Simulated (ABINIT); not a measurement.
# Cs2LiGaF6 (P-3m1): G0W0 on several meshes in ABINIT

Wanted: mesh dependence and cost of G0W0 for Cs2LiGaF6 (P-3m1).

Calculated with ABINIT 10.8.3; LDA and many-body steps on it, plane waves.

## Step 1: The structure

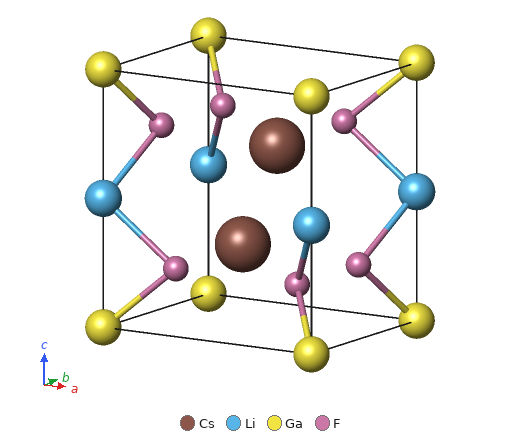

The cell as given, slightly off an axis (caesium brown, lithium blue, gallium yellow, fluorine pink). Bonds to atoms that aren't drawn are left out. Some periodic images of atoms are drawn too.

The cell and positions come from the Crystallography Open Database and are kept as given unless a step says otherwise. Spin-orbit coupling is left out unless a step names it.

## Step 2: Empty states on the mesh, 3×3×2 mesh, 340 bands

This step: ABINIT 10.8.3; DFT, LDA, plane waves, norm-conserving pseudopotentials.

The sums over transitions need many empty states on a uniform mesh; this step solves for them.

The input, run.abi:

```
acell 3*1.0 Angstrom
rprim 
  6.248999999972 0.000000000007 0.000000000000
  -3.124499999992 5.411792748221 0.000000000000
  0.000000000000 0.000000000000 5.086000000000
ntypat 4
znucl 55 3 31 9
natom 10
typat 1 1 2 3 4 4 4 4 4 4
xred 
  0.333333333333 0.666666666667 0.269900000000
  0.666666666667 0.333333333333 0.730100000000
  0.000000000000 0.000000000000 0.500000000000
  0.000000000000 0.000000000000 0.000000000000
  0.139000000000 0.278000000000 0.761800000000
  0.722000000000 0.861000000000 0.761800000000
  0.139000000000 0.861000000000 0.761800000000
  0.278000000000 0.139000000000 0.238200000000
  0.861000000000 0.722000000000 0.238200000000
  0.861000000000 0.139000000000 0.238200000000
pp_dirpath "pseudos"
pseudos "Cs.upf, Li.upf, Ga.upf, F.upf"
ecut 45
ngkpt 3 3 2
nshiftk 1
shiftk 0 0 0
kptopt 1
chksymbreak 0
iscf -2
irdden 1
istwfk *1
nband 340
nbdbuf 30
tolwfr 1e-09
nstep 60
prtvol 0
indata_prefix "in"
outdata_prefix "out"
tmpdata_prefix "tmp"
```

Launch:

```bash
> OMP_NUM_THREADS=1 mpirun -n 4 abinit run.abi > log
```

Numbers of over 12 decimals in the logs are rounded to 6 here.

The program printed:

```text
.Version 10.8.3 of ABINIT. v10.8.2 released Aug 2026.

 Symmetries : space group P-3 m 1 (#164); Bravais hP (primitive hexag.)
[... echo of the input left out ...]
== DATASET  1 ==================================================================
-   mpi_nproc: 4, omp_nthreads: 1 (-1 if OMP is not activated)

--- !DatasetInfo
iteration_state: {dtset: 1, }
dimensions: {natom: 10, nkpt: 6, mband: 340, nsppol: 1, nspinor: 1, nspden: 1, mpw: 16782, }
cutoff_energies: {ecut:  45.0, pawecutdg:  -1.0, }
[...]
2.81895    2.81895    2.83304    2.83306    2.84896    2.84896    2.84905    2.85025
   2.87240    2.87242    2.88174    2.88180    2.88995    2.89399    2.89758    2.89765
   2.90004    2.91622    2.94106    2.94462
 prteigrs : prtvol=0 or 1, do not print more k-points.

== END DATASET(S) ==============================================================
================================================================================

 -outvars: echo values of variables after computation  --------
            nband         340
             nkpt           6
          spgroup         164
 [... the other variables as echoed above ...]

 Calculation completed.
```

Elapsed: 17 min, on 4 MPI ranks of Intel Xeon Platinum 8559C (Emerald Rapids), shared host; peak memory 1 GiB.

This step gave:

```yaml
gap: 5.993 eV
k_of_the_valence_top: 0, 0, 0
k_of_the_conduction_bottom: 0, 0, 0
least_direct_gap: 5.993 eV
k_points_computed: 6
lowest_point_of_the_top_converged_band_above_the_valence_top: 72.4171 eV
```

On this mesh the gap is 5.993 eV.

The density comes from a self-consistent run that is not shown.

## Step 3: Screening, 3×3×2 mesh, 151 bands, screening to 141.5 eV

The RPA dielectric matrix is built and inverted for each q.

This step: RPA screening on LDA, plane waves, norm-conserving pseudopotentials.

run.abi: that of step 2 with these lines changed.

```diff
@@ -28,10 +28,11 @@
 chksymbreak 0
-iscf -2
-irdden 1
 istwfk *1
-nband 340
-nbdbuf 30
-tolwfr 1e-09
-nstep 60
-prtvol 0
+occopt 1
+irdwfk 1
+optdriver 3
+nband 151
+ecuteps 5.2
+inclvkb 2
+awtr 1
+symchi 1
 indata_prefix "in"
```

The program printed:

```text
.Version 10.8.3 of ABINIT. v10.8.2 released Aug 2026.

 Symmetries : space group P-3 m 1 (#164); Bravais hP (primitive hexag.)
[... echo of the input left out ...]
== DATASET  1 ==================================================================
-   mpi_nproc: 4, omp_nthreads: 1 (-1 if OMP is not activated)

--- !DatasetInfo
iteration_state: {dtset: 1, }
dimensions: {natom: 10, nkpt: 6, mband: 151, nsppol: 1, nspinor: 1, nspden: 1, mpw: 16782, }
cutoff_energies: {ecut:  45.0, pawecutdg:  -1.0, }
electrons: {nelect:   8.40000000E+01, charge:   0.00000000E+00, occopt:   1.00000000E+00, tsmear:   1.00000000E-02, }

 SCREENING: Calculation of the susceptibility and dielectric matrices

 Based on a program developped by R.W. Godby, V. Olevano, G. Onida, and L. Reining.
 Incorporated in ABINIT by V. Olevano, G.-M. Rignanese, and M. Torrent.
.Using double precision arithmetic ; gwpc =  8

[... cell and pseudopotentials left out ...]
--------------------------------------------------------------------------------

 ==== K-mesh for the wavefunctions ====
 Number of points in the irreducible wedge :     6
[... list of points left out ...]
 Together with 12 symmetry operations and time-reversal symmetry
 yields    18 points in the full Brillouin Zone.

 ==== Q-mesh for the screening function ====
 Number of points in the irreducible wedge :     6
[... list of points left out ...]
 Together with 12 symmetry operations and time-reversal symmetry
 yields    18 points in the full Brillouin Zone.

 setmesh: FFT mesh size selected  =    45x   45x   40
          total number of points  =        81000

 vcoul_init : cutoff-mode = AUXILIARY_FUNCTION
 q-points for optical limit:   1
     1)      0.000010    0.000020    0.000030

- screening: taking advantage of time-reversal symmetry
- Maximum band index for partially occupied states nbvw = 42
- Remaining bands to be divided among processors   nbcw = 109
- Number of bands treated by each node ~27

 Number of electrons calculated from density =   84.0000; Expected =   84.0000
 average of density, n =  0.072369
 r_s =    1.4886
 omega_plasma =   25.9497 [eV]

 calculating chi0 at frequencies [eV] :
  1    0.000000E+00    0.000000E+00
  2    0.000000E+00    2.594973E+01

--------------------------------------------------------------------------------
  q-point number  1        q = ( 0.000000, 0.000000, 0.000000) [r.l.u.]
--------------------------------------------------------------------------------
[... chi0 elements left out ...]
 For q-point:  0.000010 0.000020 0.000030
  dielectric constant =   2.1900
  dielectric constant without local fields =   2.4625

  Average fulfillment of the sum rule on Im[epsilon] for q-point    1 :     35.05  [%]
[... wings left out ...]
  q-point number  2        q = ( 0.333333, 0.000000, 0.000000) [r.l.u.]
--------------------------------------------------------------------------------
[... chi0 elements left out ...]
  Average fulfillment of the sum rule on Im[epsilon] for q-point    2 :     41.78  [%]

 [... 4 further q-points ...]
```

It took 6.5 min on 4 MPI ranks; peak memory 4.2 GiB.

Numbers from this step:

* ε∞ with local fields, on this mesh, along the program's q direction: 2.19
* the same without local fields: 2.462
* plasma frequency: 25.95 eV
* plane waves in the screening matrix: 645

Local fields lower ε∞ by 11 %. On a Γ-centred mesh this coarse the value itself is usually too large, while a short band sum pulls it down.

## Step 4: 3×3×2

The self-energy is evaluated for the states that the input lists, and the levels follow from it, in one-shot runs by the linearised quasiparticle equation.

This step: G0W0 on LDA, plane waves, norm-conserving pseudopotentials.

run.abi: that of step 3 with these lines changed.

```diff
@@ -31,8 +31,15 @@
 irdwfk 1
-optdriver 3
+optdriver 4
 nband 151
+gwcalctyp 0
+ecutsigx 45
+symsigma 1
+nkptgw 1
+kptgw 
+  0.0000000000 0.0000000000 0.0000000000
+bdgw 
+  40 44
 ecuteps 5.2
-inclvkb 2
-awtr 1
-symchi 1
+irdscr 1
+ppmodel 1
 indata_prefix "in"
```

The program printed:

```text
.Version 10.8.3 of ABINIT. v10.8.2 released Aug 2026.

 Symmetries : space group P-3 m 1 (#164); Bravais hP (primitive hexag.)
[... echo of the input left out ...]
== DATASET  1 ==================================================================
-   mpi_nproc: 4, omp_nthreads: 1 (-1 if OMP is not activated)

--- !DatasetInfo
iteration_state: {dtset: 1, }
dimensions: {natom: 10, nkpt: 6, mband: 151, nsppol: 1, nspinor: 1, nspden: 1, mpw: 16782, }
cutoff_energies: {ecut:  45.0, pawecutdg:  -1.0, }
electrons: {nelect:   8.40000000E+01, charge:   0.00000000E+00, occopt:   1.00000000E+00, tsmear:   1.00000000E-02, }

 SIGMA: Calculation of the GW corrections

 Based on a program developped by R.W. Godby, V. Olevano, G. Onida, and L. Reining.
 Incorporated in ABINIT by V. Olevano, G.-M. Rignanese, and M. Torrent.
.Using double precision arithmetic ; gwpc =  8

[... cell and pseudopotentials left out ...]
--------------------------------------------------------------------------------

 ==== K-mesh for the wavefunctions ====
 Number of points in the irreducible wedge :     6
[... list of points left out ...]
 Together with 12 symmetry operations and time-reversal symmetry
 yields    18 points in the full Brillouin Zone.

 ==== Q-mesh for screening function ====
 Number of points in the irreducible wedge :     6
[... list of points left out ...]
 Together with 12 symmetry operations and time-reversal symmetry
 yields    18 points in the full Brillouin Zone.

 vcoul_init : cutoff-mode = AUXILIARY_FUNCTION
 q-points for optical limit:   1
     1)      0.000010    0.000020    0.000030
 setmesh: FFT mesh size selected  =    64x   64x   60
          total number of points  =       245760

 Number of electrons calculated from density =   84.0000; Expected =   84.0000
 average of density, n =  0.072369
 r_s =    1.4886
 omega_plasma =   25.9497 [eV]

 === KS Band Gaps ===
  >>>> For spin  1
   Minimum direct gap =   5.9934 [eV], located at k-point      :   0.0000  0.0000  0.0000
   Fundamental gap    =   5.9934 [eV], Top of valence bands at :   0.0000  0.0000  0.0000
                                       Bottom of conduction at :   0.0000  0.0000  0.0000
 SIGMA fundamental parameters:
 PLASMON POLE MODEL  1
 number of plane-waves for SigmaX                16679
 number of plane-waves for SigmaC and W            645
 number of plane-waves for wavefunctions         16679
 number of bands                                   151
 number of independent spin polarizations            1
 number of spinorial components                      1
 number of k-points in IBZ                           6
 number of q-points in IBZ                           6
 number of symmetry operations                      12
 number of k-points in BZ                           18
 number of q-points in BZ                           18
 number of frequencies for dSigma/dE                 9
 frequency step for dSigma/dE [eV]                0.25
 number of omega for Sigma on real axis              0
 max omega for Sigma on real axis  [eV]           0.00
 zcut for avoiding poles [eV]                     0.10

 EPSILON^-1 parameters (SCR file):
 dimension of the eps^-1 matrix on file            645
 dimension of the eps^-1 matrix used               645
 number of plane-waves for wavefunctions         16679
 number of bands                                   151
 number of q-points in IBZ                           6
 number of frequencies                               2
 number of real frequencies                          1
 number of imag frequencies                          1

 matrix elements of self-energy operator (all in [eV])

 Perturbative Calculation

--- !SelfEnergy_ee
iteration_state: {dtset: 1, }
kpoint     : [   0.000,    0.000,    0.000, ]
spin       : 1
KS_gap     :    5.993
QP_gap     :   10.077
Delta_QP_KS:    4.083
data: !SigmaeeData |
     Band     E0 <VxcDFT>   SigX SigC(E0)      Z dSigC/dE  Sig(E)    E-E0       E
       40  -0.751 -22.267 -30.024   5.464   0.798  -0.253 -24.097  -1.830  -2.581
       41  -0.751 -22.267 -30.024   5.464   0.798  -0.253 -24.097  -1.830  -2.581
       42  -0.612 -22.365 -30.250   5.604   0.795  -0.257 -24.180  -1.814  -2.426
       43   5.381 -12.794  -7.850  -2.352   0.876  -0.142 -10.525   2.269   7.650
       44   7.752  -8.880  -4.161  -2.580   0.887  -0.128  -6.983   1.896   9.648

== END DATASET(S) ==============================================================
================================================================================

 -outvars: echo values of variables after computation  --------
           etotal      0.0000000000E+00
            nband         151
             nkpt           6
          spgroup         164
 [... the other variables as echoed above ...]

 Calculation completed.
```

The job ended after 33 s (4 MPI ranks; peak memory 2.5 GiB; 2.2 min of CPU time).

This step gave:

| Item | Value |
| --- | --- |
| G0W0 gap on the points computed | 10.08 eV |
| starting gap on the mesh | 5.993 eV |
| k of the valence top | 0, 0, 0 |
| k of the conduction bottom | 0, 0, 0 |
| Z at the valence top | 0.795 |
| Z at the conduction bottom | 0.876 |
| least direct G0W0 gap on the computed points | 10.08 eV |

The gap on the mesh goes from 5.99 eV to 10.08 eV, a correction of +4.08 eV.

## Step 5: Empty states on the mesh, 3×3×4 mesh, 165 bands

This step: DFT, LDA, plane waves, norm-conserving pseudopotentials.

run.abi: that of step 4 with these lines changed.

```diff
@@ -23,3 +23,3 @@
 ecut 45
-ngkpt 3 3 2
+ngkpt 3 3 4
 nshiftk 1
@@ -28,18 +28,10 @@
 chksymbreak 0
+iscf -2
+irdden 1
 istwfk *1
-occopt 1
-irdwfk 1
-optdriver 4
-nband 151
-gwcalctyp 0
-ecutsigx 45
-symsigma 1
-nkptgw 1
-kptgw 
-  0.0000000000 0.0000000000 0.0000000000
-bdgw 
-  40 44
-ecuteps 5.2
-irdscr 1
-ppmodel 1
+nband 165
+nbdbuf 14
+tolwfr 1e-09
+nstep 60
+prtvol 0
 indata_prefix "in"
```

The program printed:

```text
.Version 10.8.3 of ABINIT. v10.8.2 released Aug 2026.

 Symmetries : space group P-3 m 1 (#164); Bravais hP (primitive hexag.)
[... echo of the input left out ...]
== DATASET  1 ==================================================================
-   mpi_nproc: 4, omp_nthreads: 1 (-1 if OMP is not activated)

--- !DatasetInfo
iteration_state: {dtset: 1, }
dimensions: {natom: 10, nkpt: 10, mband: 165, nsppol: 1, nspinor: 1, nspden: 1, mpw: 16782, }
cutoff_energies: {ecut:  45.0, pawecutdg:  -1.0, }
[...]
1.42130    1.42597    1.42597    1.43126    1.43368    1.43368    1.44602    1.44792
   1.44893    1.44893    1.48215    1.48790    1.48790    1.49549    1.49549    1.49679
   1.49871    1.49871    1.52723    1.52728    1.54823
 prteigrs : prtvol=0 or 1, do not print more k-points.

== END DATASET(S) ==============================================================
================================================================================

 -outvars: echo values of variables after computation  --------
            nband         165
             nkpt          10
          spgroup         164
 [... the other variables as echoed above ...]

 Calculation completed.
```

Wall time 5.1 min (4 MPI ranks); peak memory 0.87 GiB; 20 min of CPU time.

Numbers from this step:

- gap: 5.993 eV
- k of the valence top: 0, 0, 0
- k of the conduction bottom: 0, 0, 0
- least direct gap: 5.993 eV
- k points computed: 10
- lowest point of the top converged band, above the valence top: 39.68 eV

On this mesh the gap is 5.993 eV.

## Step 6: Screening, 3×3×4 mesh, 151 bands, screening to 141.5 eV

This step: RPA screening on LDA, plane waves, norm-conserving pseudopotentials.

run.abi: that of step 5 with these lines changed.

```diff
@@ -28,10 +28,11 @@
 chksymbreak 0
-iscf -2
-irdden 1
 istwfk *1
-nband 165
-nbdbuf 14
-tolwfr 1e-09
-nstep 60
-prtvol 0
+occopt 1
+irdwfk 1
+optdriver 3
+nband 151
+ecuteps 5.2
+inclvkb 2
+awtr 1
+symchi 1
 indata_prefix "in"
```

The program printed:

```text
.Version 10.8.3 of ABINIT. v10.8.2 released Aug 2026.

 Symmetries : space group P-3 m 1 (#164); Bravais hP (primitive hexag.)
[... echo of the input left out ...]
== DATASET  1 ==================================================================
-   mpi_nproc: 4, omp_nthreads: 1 (-1 if OMP is not activated)

--- !DatasetInfo
iteration_state: {dtset: 1, }
dimensions: {natom: 10, nkpt: 10, mband: 151, nsppol: 1, nspinor: 1, nspden: 1, mpw: 16782, }
cutoff_energies: {ecut:  45.0, pawecutdg:  -1.0, }
electrons: {nelect:   8.40000000E+01, charge:   0.00000000E+00, occopt:   1.00000000E+00, tsmear:   1.00000000E-02, }

 SCREENING: Calculation of the susceptibility and dielectric matrices

 Based on a program developped by R.W. Godby, V. Olevano, G. Onida, and L. Reining.
 Incorporated in ABINIT by V. Olevano, G.-M. Rignanese, and M. Torrent.
.Using double precision arithmetic ; gwpc =  8

[... cell and pseudopotentials left out ...]
--------------------------------------------------------------------------------

 ==== K-mesh for the wavefunctions ====
 Number of points in the irreducible wedge :    10
[... list of points left out ...]
 Together with 12 symmetry operations and time-reversal symmetry
 yields    36 points in the full Brillouin Zone.

 ==== Q-mesh for the screening function ====
 Number of points in the irreducible wedge :    10
[... list of points left out ...]
 Together with 12 symmetry operations and time-reversal symmetry
 yields    36 points in the full Brillouin Zone.

 setmesh: FFT mesh size selected  =    45x   45x   40
          total number of points  =        81000

 vcoul_init : cutoff-mode = AUXILIARY_FUNCTION
 q-points for optical limit:   1
     1)      0.000010    0.000020    0.000030

- screening: taking advantage of time-reversal symmetry
- Maximum band index for partially occupied states nbvw = 42
- Remaining bands to be divided among processors   nbcw = 109
- Number of bands treated by each node ~27

 Number of electrons calculated from density =   84.0000; Expected =   84.0000
 average of density, n =  0.072369
 r_s =    1.4886
 omega_plasma =   25.9497 [eV]

 calculating chi0 at frequencies [eV] :
  1    0.000000E+00    0.000000E+00
  2    0.000000E+00    2.594973E+01

--------------------------------------------------------------------------------
  q-point number  1        q = ( 0.000000, 0.000000, 0.000000) [r.l.u.]
--------------------------------------------------------------------------------
[... chi0 elements left out ...]
 For q-point:  0.000010 0.000020 0.000030
  dielectric constant =   2.1861
  dielectric constant without local fields =   2.4585

  Average fulfillment of the sum rule on Im[epsilon] for q-point    1 :     35.04  [%]
[... wings left out ...]
  q-point number  2        q = ( 0.333333, 0.000000, 0.000000) [r.l.u.]
--------------------------------------------------------------------------------
[... chi0 elements left out ...]
  Average fulfillment of the sum rule on Im[epsilon] for q-point    2 :     41.78  [%]

 [... 8 further q-points ...]
```

Elapsed: 11 min, on 4 MPI ranks; peak memory 5.8 GiB.

Numbers from this step:

```
ε∞ with local fields, on this mesh, along the program's q direction : 2.186
the same without local fields                                       : 2.458
plasma frequency                                                    : 25.95 eV
plane waves in the screening matrix                                 : 645
```

(Part 1 of 2 ends here.)

[Paths, hosts, dates, memory and timing lines, banners, echoed tables and standing remarks are left out of the program output.]

[Logs are printed without paths, hosts, clocks, repeated set-up lines and the standing remarks that a program may print on its own settings, such as how far it seeks lower states.]

[Runs of the session that timed out or met a known fault of the program may be left out.]

[Hosts, paths, dates, database ids (printed as entryN), source tags and the programs' standing remarks are cut or masked in the printed files.]

[G0W0 gaps are taken among the corrected bands and points alone; a level outside them can change the order at an edge.]

[Where the unnamed code stands beside ABINIT at settings called matched, ABINIT's density can come from a denser mesh and the files from another edition; pairs whose starting gaps differed by over 0.03 eV were left out, so agreement reads better than it is.]
